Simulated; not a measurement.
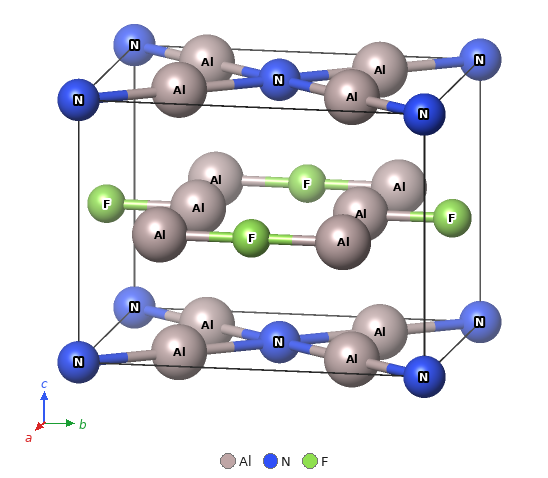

Drawn in the ball-and-stick manner and seen slightly off an axis. Atoms at the boundary of the conventional unit cell (the box) are drawn once for each face, edge or corner they touch. Cell: a = 5.26 Å, b = 6.74 Å, c = 5.12 Å, α = 90.00°, β = 90.00°, γ = 90.00°.

The structure was taken from a structure type filled with these elements by a generator (whether the compound takes this form wasn't checked). Earlier steps of the study, as a rule a relaxation of our own, may have changed the cell and positions, so they can lie some per cent off the listed ones. An electronic-structure calculation with the program was run on it.

> Summary of the structure:

Its composition is Al4NF. The lattice is base-centred orthorhombic and the space group Cmmm (No. 65). Cell content 8 Al, 2 N, 2 F; Z = 2. Around each N lie four Al in a distorted square planar arrangement at about 2.1 Å. Around each F lie two Al in a linear arrangement at about 1.8 Å. Al takes two kinds of site: 4j with one F at about 1.8 Å; 4e with two N in a linear arrangement at about 2.1 Å. Not all metal-metal contacts are counted.

Run with DFT PBE, scalar-relativistic, plane waves, PAW and these settings: an energy cutoff of 420 eV, k-points about 0.15 Å⁻¹ apart, Gaussian smearing of 0.1 eV, no spin polarisation.

> What is the band gap, if any?

A metal: bands cross the Fermi level.

> State the Bader charges by element.

Al +0.57 to +0.98 e; N -2.08 e; F -1.03 e.

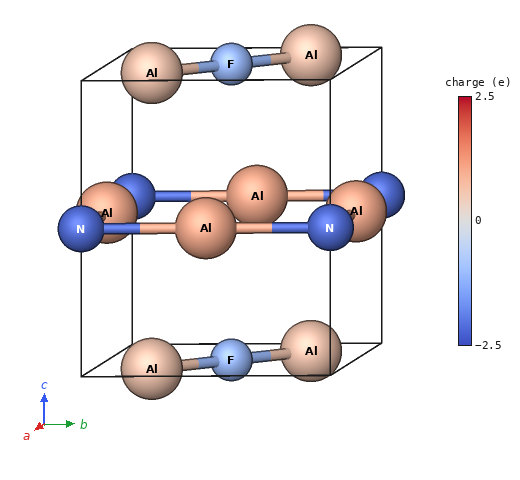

The atoms coloured by those charges. The run's cell of 6 atoms is drawn, so axes and origin can differ from the first picture.

> Is this an equilibrium geometry for the method given?

Yes. All forces vanish to within 0.01 eV/Å. The pressure is 0.0 GPa, close to zero.

Run time: the PBE single point behind this (6 atoms in its input) took 5.9 min (wall time) on one thread of Intel Xeon at 2.5 GHz (Skylake/Cascade Lake), with a peak memory of 0.67 GiB. The command was `dft run input.yaml --threads 1 --pin off --max-ram 2560MiB --backend cpu --events-out ev --progress --plain --runs-dir out`. The host was shared, so the time is rough. The program was a development build.
